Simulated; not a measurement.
# Formation energy of V_F in Cs₂HfF₆

An F vacancy (V_F) in Cs₂HfF₆ (P3̄m1), in a supercell of 54 atoms, by LDA. Formation energies are given with chemical potentials of the pure elements. For F this is the F-rich limit, where the defect costs the most; other conditions shift all charge states alike. The solid line is the lowest formation energy, dotted lines continue each charge state, and the slope is the charge.

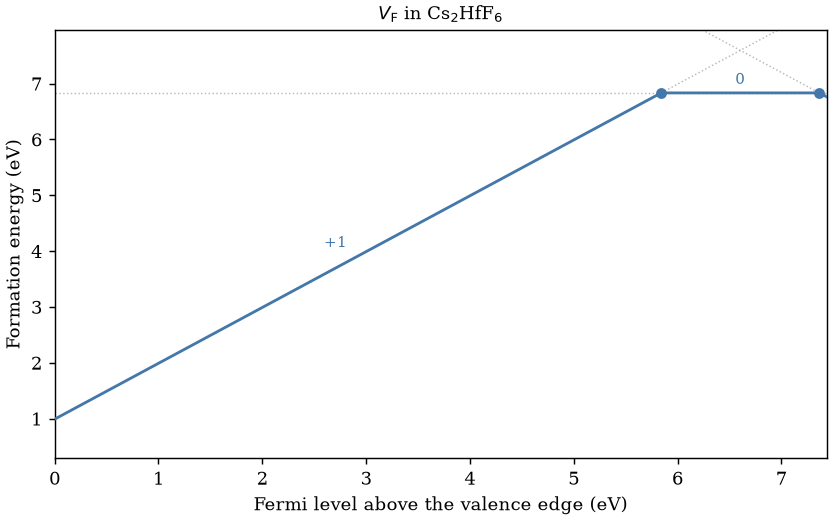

As the Fermi level rises through the gap, the lowest state goes +1 → 0 → −1. The transition levels are ε(+1/0) = 5.84 eV and ε(0/−1) = 7.37 eV above the valence edge. ε(0/−1) lies so close to a band edge that a cell of 54 atoms can't tell it from a shallow level.

Charge states from +1 to −1 were run. The corrections for finite cell size reach 0.94 eV. LDA gives a gap of 7.44 eV, probably less than the measured one, and it can misplace deep levels by an eV or more. Whether Cs₂HfF₆ takes this structure at room conditions isn't tested here.

Unless a measurement is named, the values are calculated.

Measured cost of this study's runs, whether or not they are used above, all on 4 threads of Arm Neoverse V2, shared host:

| run | level | formula | atoms | charge | k-mesh | cutoff | wall time |
| --- | --- | --- | --- | --- | --- | --- | --- |
| cell relaxation | LDA | Cs2HfF6 | 9 | 0 | 5×5×6 | 420 eV | 28 s |
| DFPT phonons | LDA | Cs2HfF6 | 9 | 0 | 5×5×5 | 420 eV | 3.5 min |
| relaxation of atoms | LDA | Cs12Hf6F35 | 53 | -1 | 1×1×1 | 420 eV | 77 s |
| relaxation of atoms | LDA, spin-polarised | Cs12Hf6F35 | 53 | 0 | 1×1×1 | 420 eV | 84 s |
| relaxation of atoms | LDA | Cs12Hf6F35 | 53 | +1 | 1×1×1 | 420 eV | 40 s |
| relaxation of atoms | LDA | Cs2HfF6 | 27 | 0 | 1×1×2 | 420 eV | 5.4 s |
| SCF | LDA | Cs12Hf6F35 | 53 | -1 | 1×1×1 | 420 eV | 12 s |
| SCF and fields at the nuclei | LDA, spin-polarised | Cs12Hf6F35 | 53 | 0 | 1×1×1 | 420 eV | 32 s |
| SCF | LDA | Cs12Hf6F35 | 53 | +1 | 1×1×1 | 420 eV | 12 s |
| SCF and bands | LDA | Cs2HfF6 | 27 | 0 | 1×1×2 | 420 eV | 88 s |
| place-levels (post-processing) | LDA | Cs12Hf6F35 | 53 | 0 | – | – | 0.16 s |

Each time is that of one step. Some steps read the files of earlier runs, which need not all be listed here.
